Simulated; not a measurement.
## From PBE to G0W0: ZrO2 (P2_1/c)

Aim: the quasiparticle gap of ZrO2 (P2_1/c), starting from PBE.

Program: an electronic-structure code. Level of theory: PBE, then G0W0 on it, plane waves, PAW. Results are calculated unless marked as measured.

**Experimental background.**

- Gap 4.85 eV: direct optical gap from Tauc plot, main transition; UV-vis diffuse reflectance, Tauc plot; powder (white zirconia pyrolysed in air at 1400 C, pure monoclinic) (“Dominating role of crystal structure over defect chemistry in black and white zirconia on visible light photocatalytic activity”, 2018, pmc:5882956).

- Gap 4.61 eV: direct optical gap from Tauc plot, main transition; UV-vis diffuse reflectance, Tauc plot; powder (white zirconia pyrolysed in air at 900 C, about 1% tetragonal, some free carbon) (“Dominating role of crystal structure over defect chemistry in black and white zirconia on visible light photocatalytic activity”, 2018, pmc:5882956).

**1. The structure**

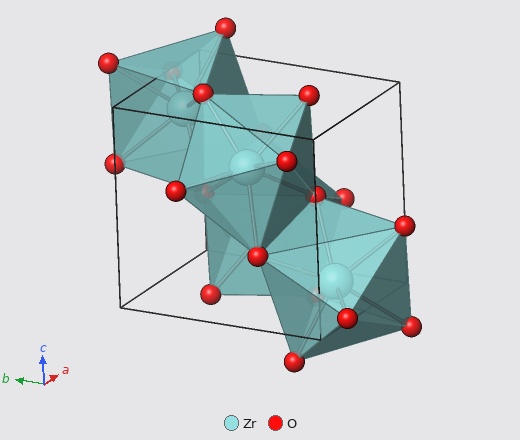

The starting structure, seen from a free direction (zirconium light teal, oxygen red). Some periodic images of atoms are drawn too.

As a file:

```cif
data_structure
_symmetry_space_group_name_H-M 'P 1'
_symmetry_Int_Tables_number 1
_cell_length_a 5.1462
_cell_length_b 5.2082
_cell_length_c 5.3155
_cell_angle_alpha 90.000
_cell_angle_beta 99.249
_cell_angle_gamma 90.000
_cell_volume 140.62
loop_
_atom_site_label
_atom_site_type_symbol
_atom_site_fract_x
_atom_site_fract_y
_atom_site_fract_z
_atom_site_occupancy
Zr1 Zr 0.27540 0.03950 0.20830 1
Zr2 Zr 0.72460 0.53950 0.29170 1
Zr3 Zr 0.72460 0.96050 0.79170 1
Zr4 Zr 0.27540 0.46050 0.70830 1
O5 O 0.07000 0.33170 0.34470 1
O6 O 0.93000 0.83170 0.15530 1
O7 O 0.93000 0.66830 0.65530 1
O8 O 0.07000 0.16830 0.84470 1
O9 O 0.44960 0.75690 0.47920 1
O10 O 0.55040 0.25690 0.02080 1
O11 O 0.55040 0.24310 0.52080 1
O12 O 0.44960 0.74310 0.97920 1
```

The cell and positions come from the Crystallography Open Database and are kept as given unless a step says otherwise.

**2. The PBE band structure**

Levels along a band path and on the mesh show where this functional puts the band edges.

This step: DFT, PBE, plane waves, PAW; PAW set soft_1.

File input.yaml:

```yaml
crystal:
  lattice:
    - [5.1462, 0.0, 0.0]
    - [0.0, 5.2082, 0.0]
    - [-0.8543355407, 0.0, 5.2463940982]
  atoms:
    - { symbol: Zr, position: [0.2754, 0.0395, 0.2083] }
    - { symbol: Zr, position: [0.7246, 0.5395, 0.2917] }
    - { symbol: Zr, position: [0.7246, 0.9605, 0.7917] }
    - { symbol: Zr, position: [0.2754, 0.4605, 0.7083] }
    - { symbol: O, position: [0.07, 0.3317, 0.3447] }
    - { symbol: O, position: [0.93, 0.8317, 0.1553] }
    - { symbol: O, position: [0.93, 0.6683, 0.6553] }
    - { symbol: O, position: [0.07, 0.1683, 0.8447] }
    - { symbol: O, position: [0.4496, 0.7569, 0.4792] }
    - { symbol: O, position: [0.5504, 0.2569, 0.0208] }
    - { symbol: O, position: [0.5504, 0.2431, 0.5208] }
    - { symbol: O, position: [0.4496, 0.7431, 0.9792] }
kpoints:
  mp_grid: { grid: [4, 4, 4] }
  band_path:
    path:
      - [0.0, 0.0, 0.0]
      - [0.0, 0.5, 0.0]
      - [0.0, 0.5, 0.5]
      - [0.0, 0.0, 0.5]
      - [0.0, 0.0, 0.0]
      - [-0.5, 0.0, 0.5]
      - [-0.5, 0.5, 0.5]
      - [0.0, 0.5, 0.0]
      - [-0.5, 0.5, 0.0]
      - [-0.5, 0.0, 0.0]
      - [0.0, 0.0, 0.0]
    npoints: 10
hamiltonian:
  xc: pbe
  pseudopotentials: { kind: paw, paw: { folder: soft_1 } }
scf:
  occupations: { method: fermi_dirac, width: 0.02 }
  n_extra_bands: 8
output:
  eigenvalues: true
  write_density: true
  write_potential: true
  elf: true
  volumetric_format: npy
```

Started as:

```bash
$ dft run input.yaml --threads 3 --pin off --max-ram 92160MiB --backend cuda --events-out ev --progress --plain --runs-dir out --devices 1 --max-vram 13GiB
```

Numbers of over 12 decimals in the logs are rounded to 6 here.

Output:

```text
scf.n_extra_bands = 8 over 48 filled bands (N_el = 96.0): the run solves 56 bands
GPUs: using 1 of 1 available (devices: 1).
Engine: dft, x86_64-unknown-linux-gnu
Pseudopotentials: kind: paw
Pseudopotential: Zr, paw, valence charge 12, recommended cutoff 420 eV (normal), soft_1/Zr.paw
Pseudopotential: O, paw, valence charge 6, recommended cutoff 420 eV (normal), soft_1/O.paw
Functional definition: PBE
  parameter kappa = 0.804
  parameter beta = 0.066725
  exchange = pbe_x(kappa = kappa, mu = beta*pi^2/3)
  correlation = pbe_c(beta = beta)
device memory: the entry about to start is reckoned to put 2.9 GiB on a device that reports 32.1 GiB free (of which the cap on the GPU budget leaves the run 13.0 GiB)
GPU FFT provider: cuFFT
GPU libraries: cuBLAS 13.8.2, cuFFT 12.4.0, cuSOLVER 12.3.4
Crystal: 12 atoms, lattice volume = 140.616 Å³
Basis set: ecut = 420 eV, 2751 PW (Γ)
Bands: 56, of which v1, the nominal top of the filled ones, is band 48 counted from 1 (47 counted from 0)
Symmetry: 4 space group operations
Space group: P21/c (ITA 14), of the structure as read, at distance tolerance 5.2e-5 Å
k-points: 30 of 64
Non-local potential: Zr, projectors of the file, l = 0: 3, l = 1: 2, l = 2: 2, l = 3: 1
Non-local potential: O, projectors of the file, l = 0: 2, l = 1: 2, l = 2: 1
PAW form: soft (Blöchl's): semilocal exchange-correlation on the pseudo side does not see the compensation charge
PAW one-centre angular grid: Zr, 590 points (default); XC on 64 Gauss nodes
PAW one-centre angular grid: O, 110 points (default); XC on 64 Gauss nodes
Initial density: superposition of atomic densities (chi_scale 0.1, normalization cell, long waves kept (reshape's long-wave potential 0.02 eV rms))
Initial wavefunctions: pseudopotential atomic-orbital guess
GPU buffer pool allocated for 46656 grid points (all kernels)
GPU transforms: local potential and band sums: pruned to the plane-wave sphere, on 36×36×36
Functional: x = pbe(κ = 0.804, μ = 0.219515), c = pbe(β = 0.066725)
SCF iter   1: F=—  HF=-21296.694134 eV  |F-HF|=—  |Δ(HF+E_count)|=         —  Δρ=5.70e-2  dr2=4.52e0  ethr=3.10e-3  ⟨swp⟩=6.5  Hψ=5776  notcnv=0
preconditioner: auto → Resta (q_TF=auto, 2.560 Å⁻¹)  ε∞=4.2  [insulator: Δε(μ)=3.741 eV  Ē_g=16.390 eV  σ=0.020 eV  W_gap=1.00  n_scr=34 (ndim 8)  ℏωp=29.4 eV  f_vac=0.000  D(μ)=0.00/eV (n_scr^D=0)  ε∞_Penn≈4.2]
SCF iter   2: F=—  HF=-21296.263422 eV  |F-HF|=—  |Δ(HF+E_count)|=   4.31e-1  Δρ=3.31e-2  dr2=1.26e0  ethr=3.10e-3  ⟨swp⟩=2.0  Hψ=2863  notcnv=0  defer=60
SCF iter   3: F=—  HF=-21296.239919 eV  |F-HF|=—  |Δ(HF+E_count)|=   2.35e-2  Δρ=1.55e-2  dr2=4.18e-1  ethr=1.32e-3  ⟨swp⟩=2.3  Hψ=2533  notcnv=0  defer=60
SCF iter   4: F=—  HF=-21296.196917 eV  |F-HF|=—  |Δ(HF+E_count)|=   4.30e-2  Δρ=3.56e-3  dr2=1.53e-2  ethr=4.35e-4  ⟨swp⟩=2.0  Hψ=2974  notcnv=0  defer=60
SCF iter   5: F=—  HF=-21296.211292 eV  |F-HF|=—  |Δ(HF+E_count)|=   1.44e-2  Δρ=2.08e-3  dr2=5.04e-3  ethr=1.59e-5  ⟨swp⟩=2.5  Hψ=2791  notcnv=0  defer=60
SCF iter   6: F=—  HF=-21296.211043 eV  |F-HF|=—  |Δ(HF+E_count)|=   2.49e-4  Δρ=5.26e-4  dr2=3.80e-4  ethr=5.25e-6  ⟨swp⟩=2.0  Hψ=2743  notcnv=0  defer=60
SCF iter   7: F=—  HF=-21296.211216 eV  |F-HF|=—  |Δ(HF+E_count)|=   1.73e-4  Δρ=1.10e-4  dr2=1.51e-5  ethr=3.95e-7  ⟨swp⟩=2.4  Hψ=2679  notcnv=0  defer=60
SCF iter   8: F=—  HF=-21296.211660 eV  |F-HF|=—  |Δ(HF+E_count)|=   4.44e-4  Δρ=2.42e-5  dr2=8.51e-7  ethr=1.57e-8  ⟨swp⟩=2.5  Hψ=2905  notcnv=0  defer=60
SCF iter   9: F=-21296.211661 eV  HF=-21296.211661 eV  |F-HF|=2.02e-8  |Δ(HF+E_count)|=   1.37e-6  Δρ=5.16e-6  dr2=3.48e-8  ethr=1.04e-10  ⟨swp⟩=11.6  Hψ=5816  notcnv=0
SCF 1 converged in 9 iterations: F = -21296.211661 eV  dr2 = 3.48e-8
  greatest PAW one-centre occupation: 0.997 electrons in one spin orbital (limit 2), on the Zr atom at site 3 (counted from 0), in its partial waves of l = 0
device memory: the entry about to start is reckoned to put 2.7 GiB on a device that reports 39.5 GiB free (of which the cap on the GPU budget leaves the run 13.0 GiB)
NSCF: frozen V_eff on 101 k-points
SCF converged after 9 iterations
Free energy (F): -21296.211661 eV
Harris-Foulkes:  -21296.211661 eV  (|F-HF|=2.02e-8)
Internal energy: -21296.211661 eV  (E = F + TS)
E sigma→0 (E₀):  -21296.211661 eV
Fermi energy:    12.319502 eV
--- Per-component energies (eV) ---
  E_band       = -365.596070
  E_kinetic    = 2625.155845
  E_local      = -4966.003739  (includes V_loc(G=0)·N_el)
  E_nonlocal   = 705.911364
  E_hartree    = 1732.316511
  E_xc         = -1200.602722
  E_vxc        = -1473.833925  (∫ρ·V_xc dr)
  E_paw        = -13155.151030  (= ΣΔE_a)
  E_vpaw       = -721.467523  (= ΣTr[D̂ρ^β])
  E_aug_tail   = 0.006132  (compensation charges beyond the density's cutoff)
  E_ewald      = -7037.844022
  E_smearing   = -0.000000  (= −TS)
  E_closure    = -0.000000  (closes the sum)
  Σ components = -21296.211661   (vs F -21296.211661, Δ=0.00e0)
--- Band table (eV; the first three rows and the last of 30) ---
  k-point 0: bands = [... 44 lower, 9.8780, 9.9885, 10.2781, 10.4618, 14.5275, 14.8675, 15.1671, 15.4393, ... 4 higher]
  k-point 1: bands = [... 44 lower, 9.8416, 9.9321, 10.1104, 10.2337, 14.6008, 14.8897, 14.9372, 15.3152, ... 4 higher]
  k-point 2: bands = [... 44 lower, 9.7559, 9.7559, 10.0186, 10.0186, 14.7688, 14.7688, 15.0243, 15.0243, ... 4 higher]
  k-point 29: bands = [... 44 lower, 9.4772, 9.4772, 9.7870, 9.7870, 14.6255, 14.6255, 15.1447, 15.1447, ... 4 higher]
```

It took 14 s on 1 × NVIDIA H100 80GB HBM3 (shared by 6 runs) with 3 threads of AMD EPYC 7R13 (Zen 3), shared host; peak memory 0.94 GiB.

Reading the cycles: dr2 is the Hartree energy of the density residual (eV), the measure of convergence; HF is the Harris–Foulkes estimate of the energy, which meets the free energy F at convergence.

This step gave:

| Quantity | Value |
| --- | --- |
| filled bands | 48 |
| gap | 3.712 eV |
| valence top at | Γ |
| conduction bottom at | Y_2 |
| least direct gap | 3.788 eV |

Over mesh and path the gap is 3.712 eV, from k = Γ to k = (-0.500, 0.000, 0.000). The least direct gap found is 3.788 eV, at k = (-0.500, 0.000, 0.000).

Electronic bands along the path, in eV, zero at the top of the highest nominally filled band:

| point | band 45 | band 46 | band 47 | band 48 | band 49 | band 50 | band 51 | band 52 |
| --- | --- | --- | --- | --- | --- | --- | --- | --- |
| Γ | -0.58 | -0.47 | -0.18 | 0.00 | 4.07 | 4.41 | 4.71 | 4.98 |
| Z | -0.80 | -0.80 | -0.40 | -0.40 | 4.59 | 4.59 | 4.92 | 4.92 |
| D | -0.88 | -0.88 | -0.61 | -0.61 | 4.41 | 4.41 | 4.55 | 4.55 |
| B | -0.71 | -0.71 | -0.44 | -0.44 | 4.31 | 4.31 | 4.56 | 4.56 |
| Γ | -0.58 | -0.47 | -0.18 | 0.00 | 4.07 | 4.41 | 4.71 | 4.98 |
| A | -0.88 | -0.88 | -0.46 | -0.46 | 3.92 | 3.92 | 4.92 | 4.92 |
| E | -0.98 | -0.98 | -0.67 | -0.67 | 4.16 | 4.16 | 4.68 | 4.68 |
| Z | -0.80 | -0.80 | -0.40 | -0.40 | 4.59 | 4.59 | 4.92 | 4.92 |
| C2 | -0.87 | -0.87 | -0.54 | -0.54 | 4.36 | 4.36 | 4.66 | 4.66 |
| Y2 | -0.65 | -0.54 | -0.42 | -0.08 | 3.71 | 4.60 | 4.65 | 4.81 |
| Γ | -0.58 | -0.47 | -0.18 | 0.00 | 4.07 | 4.41 | 4.71 | 4.98 |

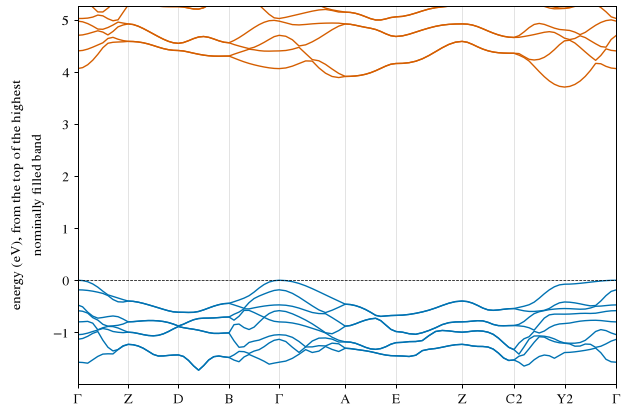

Electronic bands along the path; lines of filled and empty bands in two colours.

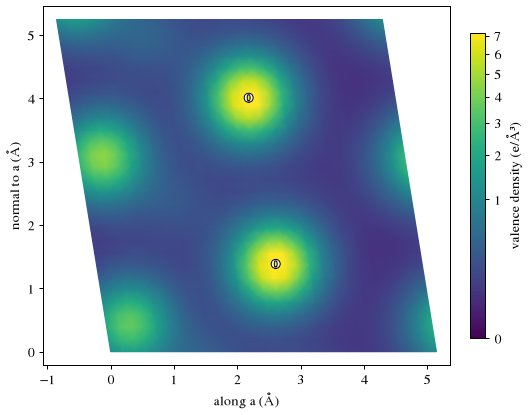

Valence density in the ac plane at fractional y = 0.243, with atoms of O within 0.2 Å of it. It is the smooth field of the valence electrons, not physical close to the nuclei. The map starts off the cell's origin, so that atoms lie inside it. The colour scale is stretched toward low values.

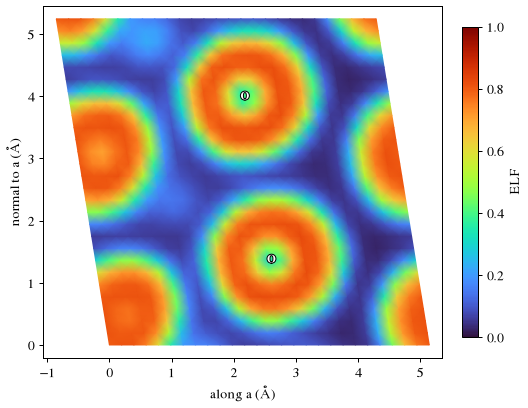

ELF in the ac plane at fractional y = 0.243, with atoms of O within 0.2 Å of it. It is the smooth field of the valence electrons, not physical close to the nuclei. The map starts off the cell's origin, so that atoms lie inside it.

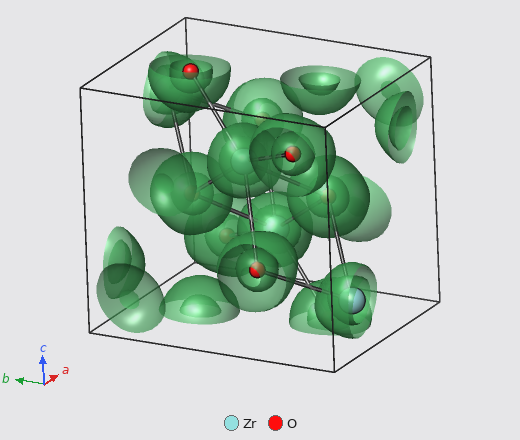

Surface of ELF = 0.75.

[end of part 1 of 3]

[Paths, hosts, dates, memory and timing lines, banners, echoed tables and standing remarks are left out of the program output.]

[Logs are printed without paths, hosts, clocks, repeated set-up lines and the standing remarks that a program may print on its own settings, such as how far it seeks lower states.]

[Runs of the session that timed out or met a known fault of the program may be left out.]

[Cells called generated may have been cut or substituted from an entry of the Crystallography Open Database or the Materials Project.]

[Hosts, paths, dates, database ids (printed as entryN), source tags and the programs' standing remarks are cut or masked in the printed files.]

[Where an RPA ε∞ is given, it is that of the G0W0 mesh and is not shown converged in it. Names of k-points follow the symmetry that the program found, which can be lower than the space group named. Band edges on a path are those of the sampled points; other points can move an edge, and change direct to indirect where valleys lie close.]

[Hybrid gaps are those of their k-mesh and are not shown converged in it.]
